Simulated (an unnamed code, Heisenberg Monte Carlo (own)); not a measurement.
# From J_ij to an ordering temperature, by hand: KCoF3

Given the computed couplings of KCoF3, work out by hand what they imply, and check the program's own numbers.

Calculated with the unnamed code; PBEsol with U = 3.5 eV on Co d; plane-wave spin-polarised DFT, collinear, default PAW files, exchange couplings from one run's states.

In doubt: couplings from runs with rigid moments are approximate, which bears on exchange couplings and what follows from them.

### Step 1. The starting structure

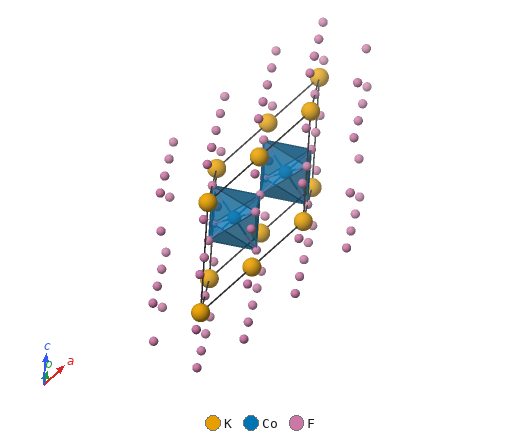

Start, viewed slightly off an axis; potassium orange, cobalt blue, fluorine pink. Some periodic images of atoms are drawn too.

### Step 2. Given

Input file input.yaml:

```yaml
crystal:
  lattice:
    - [8.142, 0.0, 0.0]
    - [4.071, 4.071, 0.0]
    - [4.071, 0.0, 4.071]
  atoms:
    - { symbol: K, position: [0.0, 0.0, 0.0] }
    - { symbol: K, position: [0.5, 0.0, 0.0] }
    - { symbol: Co, position: [0.75, 0.5, 0.5], spin: 2.6 }
    - { symbol: Co, position: [0.25, 0.5, 0.5], spin: -2.6 }
    - { symbol: F, position: [0.5, 0.5, 0.5] }
    - { symbol: F, position: [0.0, 0.5, 0.5] }
    - { symbol: F, position: [0.0, 0.0, 0.5] }
    - { symbol: F, position: [0.5, 0.0, 0.5] }
    - { symbol: F, position: [0.0, 0.5, 0.0] }
    - { symbol: F, position: [0.5, 0.5, 0.0] }
magnetization:
  spin_polarized: true
kpoints:
  mp_grid: { grid: [4, 8, 8] }
  band_path:
    path:
      - [0.0, 0.0, 0.0]
      - [0.0, 0.5, 0.0]
      - [0.25, 0.625, 0.25]
      - [0.75, 0.75, 0.375]
      - [0.0, 0.0, 0.0]
      - [0.5, 0.5, 0.5]
      - [0.5, 0.75, 0.25]
    npoints: 11
hamiltonian:
  xc: pbesol
  hubbard:
    sites: [{ species: Co, l: d, u_eff: 3.5, starting_ns: occupation_matrices }]
    projectors: ortho-atomic
scf:
  occupations: { method: fermi_dirac, width: 0.02 }
  lower_state_search: "off"
output:
  write_bands: true
  eigenstates:
    nscf_kmesh: { grid: [5, 10, 10] }
    top_band: c94
    exchange_couplings: { magnetic: [{ species: Co }] }
checkpoint:
  read: ground.run
```

Launch:

```bash
$ dft run input.yaml --threads 8 --pin off --max-ram 15360MiB --backend cpu --events-out ev --progress --plain --runs-dir out
```

Numbers of over 12 decimals in the logs are rounded to 6 here.

The log of the run:

```text
[...]
k-point 0 ↑: bands = [... 43 lower, 4.0373, 4.0373, 5.1787, 5.1787, 8.5937, 9.4933, 9.7362, 9.7362, ... 9 higher]
  k-point 1 ↑: bands = [... 43 lower, 4.0345, 4.1163, 5.1516, 5.1645, 8.5972, 9.6144, 9.7368, 9.8102, ... 9 higher]
  k-point 2 ↑: bands = [... 43 lower, 4.0310, 4.0971, 5.1003, 5.1564, 8.6106, 9.4054, 9.7384, 10.5976, ... 9 higher]
  k-point 77 ↓: bands = [... 43 lower, 4.3258, 4.3459, 4.9959, 5.0854, 8.6100, 9.5139, 9.5327, 11.8205, ... 9 higher]
Occupation matrices written to <dir>
[key lines of the parts left out:]
SCF converged after 12 iterations
Magnetization: 0.0000 μB (47.0000 up, 47.0000 down)
Free energy (F): -18024.300928 eV
Fermi energy:    6.883469 eV
```

Elapsed: 31 min, on 8 threads of Arm Neoverse V1, shared host; peak memory 4.4 GiB; 4.2 h of CPU time.

This run about the antiferromagnetic state, at constrained moments, gave the couplings below. The convention is E = −Σ J_ij e_i·e_j over ordered pairs of unit vectors, so every pair counts twice and J > 0 favours parallel moments. The Co atoms that carry the moments see the same couplings, so one of them stands for all; s is +1 for neighbours whose moment is parallel in this state and −1 for opposed ones.

```
distance (Å)  neighbours z   s  J (meV)
        4.07             6  -1    -5.27
        5.76            12  +1  -0.0513
```

Shells beyond 5.76 Å are left out: from this cut on the running sum stays, over the next shells, within 2.5 % of the sum out to 10.0 Å, so closeness to the program's value is partly built in; the exercise shows the formula.

### Step 3. The molecular field

In mean field each spin sees h = 2 J₀ m along its own direction, with J₀ = Σ z s J (the 2 comes from counting each pair twice). For classical unit spins m = coth x − 1/x with x = h/k_BT, which is x/3 for small x, so order sets in at k_BT = 2 J₀/3.

| distance (Å) | z × s × J | term (meV) | running J₀ (meV) | 2 J₀/3k_B (K) |
| --- | --- | --- | --- | --- |
| 4.07 | 6 × (-1) × (-5.27) | 31.6 | 31.6 | 245 |
| 5.76 | 12 × (+1) × (-0.0513) | -0.616 | 31.0 | 240 |

With k_B = 0.08617 meV/K: T = 2 × 31.00 / (3 × 0.08617) = 240 K. The program, summing all shells, gives 243 K.

### Step 4. A check against total energies

The energy of a collinear order is −Σ z s J a spin, with the signs s of that order. Summed by program over every pair out to 10.0 Å, against the free energies of self-consistent runs at a smearing of 0.02 eV (meV a magnetic atom, above «antiferro q=(1/2,1/2,1/2) +−»; q in fractions of the reciprocal vectors of the smallest cell):

| typed order | from the couplings | self-consistent | largest moment (μB) |
| --- | --- | --- | --- |
| antiferro q=(0,1/2,1/2) +− | 20.3 | 21.0 | 2.59 |
| antiferro q=(0,0,1/2) +− | 41.4 | 44.0 | 2.60 |
| ferro + | 63.2 | 68.4 | 2.62 |

### Step 5. Outcome

```yaml
j0_from_the_table: 31.0 meV
mean_field_temperature_by_hand: 240 K
mean_field_temperature_of_the_program: 243 K
```

What this shows: The table gives J₀ = 31.0 meV and a mean-field temperature of 240 K, 1.2 % from the program's value. Summed by distance, the neighbours at 4.07 Å support the order most, with 31.6 meV. The couplings miss the energies of the other orders by up to 8 %; leaving out the last 1 Å of pairs moves the sums by up to 0.0211 meV. Fluctuations lower the estimate: 161 K by Tyablikov, 167 K by Monte Carlo (own code), smoothed heat-capacity peak and 183 K by its susceptibility peak, against 243 K in mean field.

To bear in mind: In sibling runs with other settings (the kind of rotation, the Hubbard U and the functional; 6 of 6 at rigid moments) the mean-field temperature, where this order stays the lowest by its couplings, runs from 206 to 431 K. This exercise is set only for crystals whose listed pairs give the program's mean-field value within 4 %, so that agreement is no test of the method. Temperatures are for classical spins of fixed length. The cell is a database entry; whether it is the phase that this substance takes at low temperature was not checked, so the results belong to this structure alone. The program's own search for lower states was off in the run that this rests on.

[Logs and program files are shortened in this print: banners, set-up blocks, solver, clock and traceback lines can be left out without a mark of their own.]

[Logs are printed without paths, hosts, clocks, repeated set-up lines and the standing remarks that a program may print on its own settings, such as how far it seeks lower states.]

[Hosts, paths, dates, database ids (printed as entryN), source tags and the programs' standing remarks are cut or masked in the printed files.]

[Where a cell is said to come from a database of computed structures, the database is the Materials Project.]
